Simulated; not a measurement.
# O_i (4-fold void) in SnO2 (P4_2/mnm), charge +1, part 2 of 2

Aim: the structure, spin and electronic states of O_i (4-fold void) in SnO2 (P4_2/mnm) with charge +1. The model is a cell of 72 host atoms with 1 O put in.

Plane-wave PAW DFT, r2SCAN; relaxation and single points of a defect supercell at fixed charge in a uniform background.

So far: The structure; Relaxing the atoms, r2SCAN.

## 2. Relaxing the atoms, r2SCAN (continued)

Level of this step: plane-wave PAW DFT, r2SCAN; relaxation of all atoms of a defect supercell at fixed charge in a uniform background; PAW set soft_1.

Step by step:

```
step  energy less that of the first step (eV)  largest force component (eV/Å)
   1                                   0.0000                          3.1293
   2                                  -3.0111                          1.2474
   3                                  -3.5937                          1.3952
   4                                  -3.9872                          0.7745
   5                                  -4.1076                          0.6732
   6                                  -4.1993                          0.6677
   7                                  -4.3611                          1.0094
   8                                  -4.5587                          0.7329
   9                                  -4.7289                          0.5835
  10                                  -4.7620                          0.4777
  11                                  -4.7837                          0.1111
  12                                  -4.7792                          0.2189
  13                                  -4.7863                          0.0494
  14                                  -4.7871                          0.0399
  15                                  -4.7877                          0.0133
```

Relaxation step 12 was tried and not accepted.

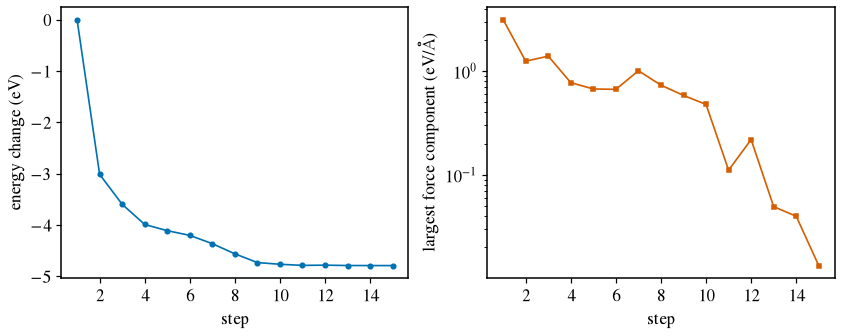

Energy and largest force along the relaxation.

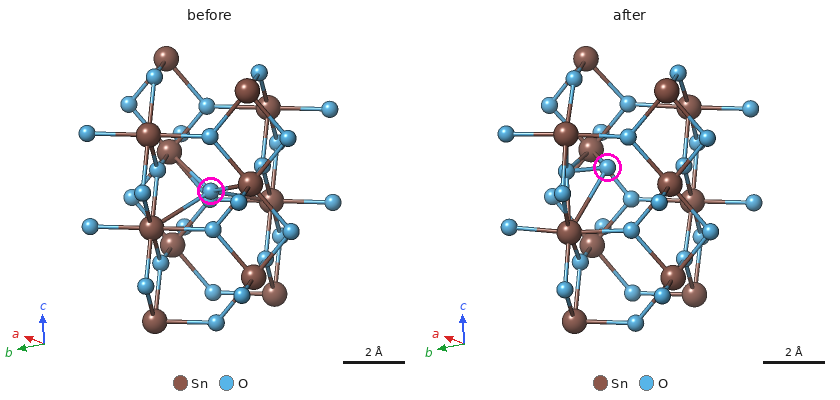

Before and after: the atoms that start within 5 Å of the centre. O73, which moves most, is ringed if it is among them.

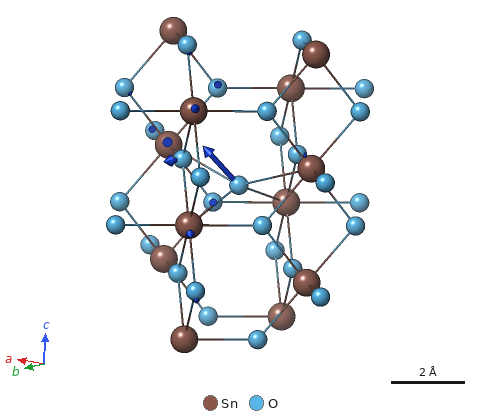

Displacements in the relaxation from the typed sites near the centre, exaggerated, the mean shift taken out; the longest in the cell stands for 1.07 Å.

The atoms that moved most (Å, from the sites as typed, ahead of the random displacement, the mean shift of all atoms taken out):

```
atom      dx      dy      dz  length
 O73   0.567   0.481   0.774   1.073
 O15   0.130   0.323  -0.018   0.349
Sn13   0.164  -0.209  -0.007   0.266
Sn32  -0.128   0.152  -0.093   0.219
Sn20  -0.124   0.150   0.070   0.207
 O17   0.085  -0.137  -0.039   0.166
  O5   0.088  -0.138   0.021   0.165
 O16   0.110  -0.099  -0.010   0.149
```

The largest force component ends at 0.0133 eV/Å, within the tolerance of 0.02 eV/Å. The energy fell by 4.79 eV, counted from the randomly displaced start.

Neighbours of O73 at the end:

```
atom  distance (Å)
 O15         1.386
Sn13         2.093
 O17         2.434
  O5         2.460
 O52         2.514
 O54         2.627
 O42         2.637
Sn32         2.731
Sn20         2.748
```

Among the atoms that came to bonding distance: O15–O73 1.39 Å (from 1.90).

## 3. Single point on the relaxed structure

Defect states can disperse in a cell of this size, so the energy is taken again at a 2×2×2 shifted mesh, on the relaxed structure. This run also reports how far each state near the gap is spread, and the spin density at the nuclei.

The sampling is now a 2×2×2 shifted mesh.

Input file qp1_M1.point/input.yaml:

```yaml
crystal:
  checkpoint: "../qp1_M1.relax.run"
  host: checkpoint
total_charge: 1
basis:
  ecutwfc: 500
  xc_grid: 2
hamiltonian:
  xc: r2scan
  pseudopotentials: { kind: paw, paw: { folder: soft_1 } }
kpoints:
  mp_grid: { grid: [2, 2, 2], shift: [0.5, 0.5, 0.5] }
magnetization:
  spin_polarized: true
  initial_magnetization: 1
  spin_locking: { lock_magnetization: hard }
scf:
  occupations: { method: fermi_dirac, width: 0.01 }
  max_iter: 80
output:
  forces: true
  eigenvalues: true
  charged_corrections:
    epsilon: [4.6, 4.6, 4.91]
    static_epsilon: [13.48, 13.48, 10.42]
    defect_position: [0.0, 0.25, 0.75]
  eigenstates: { localisation: true }
  populations: true
  efg: {}
checkpoint:
  read: "../qp1_M1.relax.run"
  write: "../qp1_M1.point.run"
  compress: false
  write_wavefunctions: false
  write_every: 100000
```

Command:

```
dft run input.yaml --threads 4 --pin off --max-ram 15073MiB --backend cpu --events-out ev --progress --plain --runs-dir out
```

Numbers of over 12 decimals in the logs are rounded to 6 here.

Output:

```text
[...]
crystal.checkpoint: the structure is that of <dir>, a `relax` run, at its step 15: its result, under r2scan at a charge of 1 e; 73 atoms read, 0 with a starting moment; crystal.structure_sha256 for this input is
Sn: output.efg is read without spin–orbit coupling, which moves field gradients at and beside such atoms by some per cent and up to a factor of two; PAW files take it under magnetization.noncollinear and magnetization.spin_orbit
[...]
Crystal: 73 atoms, lattice volume = 869.415 Å³
Basis set: ecut = 500 eV, 22119 PW (Γ), exchange–correlation on 144×144×144 points (8 copies of the dense FFT grid, shifted against one another)
Bands: 388, of which v1, the nominal top of the filled ones, is band 315 counted from 1 (314 counted from 0)
Symmetry: 1 space group operations
[...]
k-points: 4 of 8 (time reversal used)
[...]
Stability of the state it starts from, as read at its close in the collinear treatment: not read, because the mixer in use, unlike msr1, does not test its closes by its own steps (another_mixer); its run was given moments
Starting moments: Σ|m| = 1 μB on 73 of 73 sites; this step starts from the density that it was given
[...]
SCF iter   7: F=-172803.331140 eV  HF=-172803.331140 eV  |F-HF|=1.74e-8  |Δ(HF+E_count)|=   4.14e-8  Δρ=1.75e-6 (↑1.52e-6 ↓1.75e-6)  dr2=4.60e-8  dr2_τ=7.12e-10  dr2_m=4.28e-10  M=1.000 μB ∫|m|=1.145 μB  ethr=1.59e-11  ⟨swp⟩=3.0  Hψ=8164  notcnv=0
SCF 1 converged in 7 iterations: F = -172803.331140 eV  dr2 = 4.60e-8
[...]
this state was not tested for a lower state beside it, because the mixer in use, unlike msr1, does not test its closes by its own steps (another_mixer; see scf.mixing.algorithm and scf.lower_state_search)
SCF converged after 7 iterations
Magnetization: 1.0000 μB (315.0000 up, 314.0000 down)
Absolute magnetization: 1.1463 μB (∫|ρ↑−ρ↓|, with the PAW one-centre terms)
[...]
Per-site moments (μB) at R_I (Å): [(-0.000301837, 0.848465), (-0.000283201, 0.846973), (0.000895401, 0.850088), [... 70 left out ...]
Free energy (F): -172803.331140 eV
[...]
Internal energy: -172803.331140 eV  (E = F + TS)
E sigma→0 (E₀):  -172803.331140 eV
Fermi energy:    9.335434 (↑ 10.391315, ↓ 9.335431) eV
[...]
--- Forces (eV/Å), atoms counted from 1 ---
  atom   1  Sn    -0.00353018     0.00129670    -0.00180375
  atom   2  Sn     0.00603924     0.00235021    -0.00117361
  [... 6 atoms left out ...]
  atom   9  O      0.00343465    -0.00467726    -0.00254611
  [... 3 atoms left out ...]
  atom  13  Sn     0.00018617    -0.00415968     0.00617106
  atom  14  Sn    -0.00127771    -0.00212524    -0.00314168
  atom  15  O     -0.00436624    -0.00712705    -0.00221701
  [... 1 atom left out ...]
  atom  17  O      0.00322553     0.00472995    -0.00364666
  [... 14 atoms left out ...]
  atom  32  Sn     0.00649440    -0.00627259     0.00975616
  [... 16 atoms left out ...]
  atom  49  Sn     0.00334381     0.00013432    -0.00350104
  [... 2 atoms left out ...]
  atom  52  O     -0.00297216     0.00245230    -0.00105475
  [... 1 atom left out ...]
  atom  54  O     -0.00847371     0.00226209     0.00432155
  [... 18 atoms left out ...]
  atom  73  O      0.00021113     0.00892368     0.01939120
  max |Σ_I F_I| component: 4.57e-4 eV/Å
--- PAW observables at the nuclei: V_zz in 10²¹ V/m², potentials from the cell's mean, atoms counted from 1 ---
  [... 16 lines on atoms farther from the defect left out ...]
  atom   9  O  V_zz =   -11.032059   η = 0.1392   by run symmetry: allowed
            electrostatic potential = -626.993028 V   contact ρ = 2155.545269 e/Å³   contact ρ_s (e/Å³): all electrons -0.004734, valence -0.003966
  [... 6 lines on atoms farther from the defect left out ...]
  atom  13  Sn V_zz =    +5.657049   η = 0.4371   by run symmetry: allowed
[...]
atom  14  Sn V_zz =    +5.270395   η = 0.9527   by run symmetry: allowed
[...]
atom  15  O  V_zz =   +23.382515   η = 0.7041   by run symmetry: allowed
[...]
atom  17  O  V_zz =    -7.619779   η = 0.2238   by run symmetry: allowed
[...]
atom  32  Sn V_zz =    +9.702739   η = 0.1720   by run symmetry: allowed
[...]
atom  49  Sn V_zz =    +5.521701   η = 0.5361   by run symmetry: allowed
[...]
atom  52  O  V_zz =   -10.741446   η = 0.1133   by run symmetry: allowed
[...]
atom  54  O  V_zz =   -10.519657   η = 0.2814   by run symmetry: allowed
[...]
atom  73  O  V_zz =   +23.227699   η = 0.9212   by run symmetry: allowed
[...]
F Makov-Payne    = n/a  (the rows are of the electrons' constant alone; dft place-levels tells what screens the charge)
[...]
--- Band table (eV; the first three rows and the last of 8) ---
[...]
[... further k-points left out ...]
--- Löwdin populations: 73 sites ---
  site symbol       q [e]    m [muB]
     0     Sn     12.1357    -0.0021
     1     Sn     12.1387    -0.0023
  [... 6 atoms left out ...]
     8      O      6.8534     0.0008
  [... 3 atoms left out ...]
    12     Sn     12.1096    -0.0129
    13     Sn     12.1386    -0.0027
    14      O      6.3394     0.1832
  [... 1 atom left out ...]
    16      O      6.8189     0.1135
  [... 14 atoms left out ...]
    31     Sn     12.1279    -0.0023
  [... 16 atoms left out ...]
    48     Sn     12.1409    -0.0013
  [... 2 atoms left out ...]
    51      O      6.8500    -0.0025
  [... 1 atom left out ...]
    53      O      6.8468     0.0152
  [... 18 atoms left out ...]
    72      O      6.1817     0.5469
  spilling = 0.004975 (of n_electrons = 629.000000)
```

It took 5.7 min on 4 threads of Arm Neoverse V2, shared host; peak memory 8 GiB; 22 min of CPU time.

Reading the cycles: dr2 is the Hartree energy of the density residual (eV), the measure of convergence; HF is the Harris–Foulkes estimate of the energy, which meets the free energy F at convergence.

Under r2SCAN at a 2×2×2 shifted mesh the largest force component on this structure is 0.02 eV/Å.

From eigenstates.tsv, first k-point; energies on the run's zero. The participation number counts the atoms that a state is spread over, of 73; bands count from 0.

```
spin  band  energy (eV)  occupation  participation  largest share on  share
down   308        8.466        1.00           30.0               O36   0.07
down   309        8.519        1.00           29.0               O65   0.09
down   310        8.542        1.00           30.2               O40   0.07
down   311        8.557        1.00           28.9               O21   0.07
down   312        8.824        1.00           33.1               O73   0.09
down   313        8.925        1.00           16.7               O73   0.13
down   314        9.716        0.00            3.5               O73   0.48
down   315       11.925        0.00           69.9              Sn49   0.02
down   316       13.353        0.00           49.5              Sn20   0.05
down   317       13.457        0.00           52.7              Sn68   0.04
down   318       13.649        0.00           68.0              Sn32   0.03
  up   309        8.461        1.00           29.1               O41   0.08
  up   310        8.498        1.00           30.3               O65   0.09
  up   311        8.533        1.00           31.8               O29   0.07
  up   312        8.591        1.00           36.6                O5   0.06
  up   313        8.658        1.00           22.0               O73   0.12
  up   314        8.866        1.00           43.7               O21   0.04
  up   315       11.913        0.00           69.8              Sn49   0.02
  up   316       13.339        0.00           49.9              Sn20   0.05
  up   317       13.444        0.00           53.2              Sn68   0.04
  up   318       13.631        0.00           67.2              Sn32   0.03
  up   319       14.180        0.00           64.2              Sn31   0.02
```

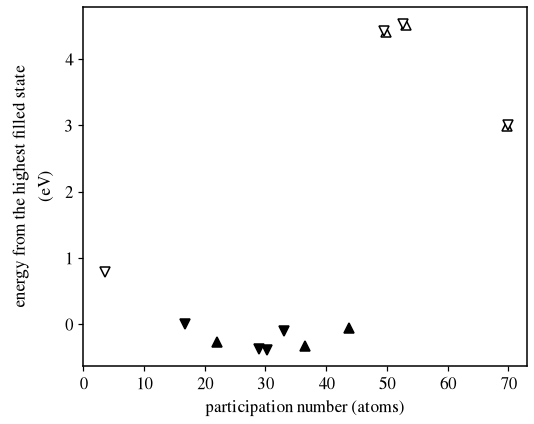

States next to the filling edge at the first k-point: energy against spread. Filled marks are occupied, open marks empty; triangles up and down are the spins.

Under r2SCAN at the first k-point of a 2×2×2 shifted mesh, the highest filled state is spin down, spread over 17 of 73 atoms, and the lowest empty one, 0.79 eV above it, is spin down, spread over 4 of 73 atoms.

Valence electrons by atom (Löwdin), nearest atoms first, with the excess over far atoms of the same element, which can also hold differences between inequivalent host sites (the log counts sites from 0):

```
atom  distance from the centre (Å)  electrons  excess
 O73                          1.07      6.182  -0.676
 O54                          1.94      6.847  -0.011
 O52                          1.96      6.850  -0.008
 O17                          2.05      6.819  -0.039
 O15                          2.21      6.339  -0.519
Sn49                          2.50     12.141   0.010
Sn14                          2.56     12.139   0.008
Sn13                          2.67     12.110  -0.021
```

The largest moments in the atoms' spheres: O73 0.38, O15 0.13, O17 0.10, O5 0.09, O42 0.02, O23 0.02 μB.

Contact couplings A = (2/3) μ0 ge μB gN μN ρs / (2S h), for each element's most abundant magnetic isotope:

```
atom  isotope  distance from the centre (Å)  contact spin density (e/Å³)  A (MHz)
Sn13    119Sn                          2.67                       -0.681    169.1
 O73      17O                          1.07                        0.567    -51.0
 Sn7    119Sn                          3.37                       -0.175     43.4
 Sn1    119Sn                          4.63                       -0.148     36.8
Sn14    119Sn                          2.56                       -0.122     30.3
 Sn2    119Sn                          3.41                      -0.0978     24.3
 O15      17O                          2.21                        0.259    -23.3
 O17      17O                          2.05                        0.148    -13.3
Sn31    119Sn                          5.37                      -0.0529     13.1
  O5      17O                          3.06                        0.115    -10.4
```

From the caveats of place-levels on the r2SCAN run of this state at a 2×2×2 shifted mesh, each cut to its opening words:

- charge +1 (1 μB): its displacements don't fall off away from the defect: farther atoms stand 0.032 Å off the host's places
- charge +1 (1 μB): flagged: stability check not made

## 4. Results

* charge: +1
* total moment: 1.00 μB, locked in the input
* energy gained in the first finished relaxation of this state as set up: 4.79 eV, from the start as set up
* largest displacement from the places given at the start: 1.07 Å
* neighbours of O73: O 1.39, Sn 2.09, O 2.43, O 2.46, O 2.51, O 2.63, O 2.64 Å
* highest filled state at the first k-point: spin down, spread over 17 of 73 atoms
* lowest empty state at the first k-point: 0.79 eV above it, spin down, spread over 4 of 73 atoms
* largest moment in an atom's sphere: 0.38 μB on O73
* largest contact hyperfine coupling: 169 MHz (119Sn, Sn13)

In words: At charge +1 the cell relaxes by 4.79 eV from its start (a figure that depends in part on that start) in its first finished relaxation; after the last one (r2SCAN) atoms stand up to 1.07 Å from the places given at the start; at the first k-point the highest filled state is spread over 17 of 73 atoms and the lowest empty one lies 0.79 eV above it. place-levels (r2SCAN) holds charge +1 at 1 μB, and puts (+1/0) at -0.08 eV above the valence top, with a gap of 1.80 eV. The energy fell by 4.788 eV from the randomly displaced start; against the sites as typed, O73 ends farthest off, by 1.07 Å, once the mean shift is taken out. O73 ends 1.07 Å from where it was put, so the defect's name tells the start alone. Against a neutral run at the same places, place-levels reads the difference in charge as narrow (0.93 Å where it is widest against the cell, wide from 1.65 Å); the carrier so read can be that of either run. Limits: r2SCAN makes the gap too small and tends to spread out bound carriers; spin–orbit coupling, which can matter with heavy atoms, is left out.

[Logs are printed without paths, hosts, clocks, repeated set-up lines and the standing remarks that a program may print on its own settings, such as how far it seeks lower states.]

[Hosts, paths, dates, database ids (printed as entryN), source tags and the programs' standing remarks are cut or masked in the printed files.]

[A defect's name tells the site on which it was built; relaxed atoms can leave that site.]

[For some hosts the program warned that the k-mesh of the response run may be too coarse for force constants and the static dielectric constant; such warnings are not shown here.]
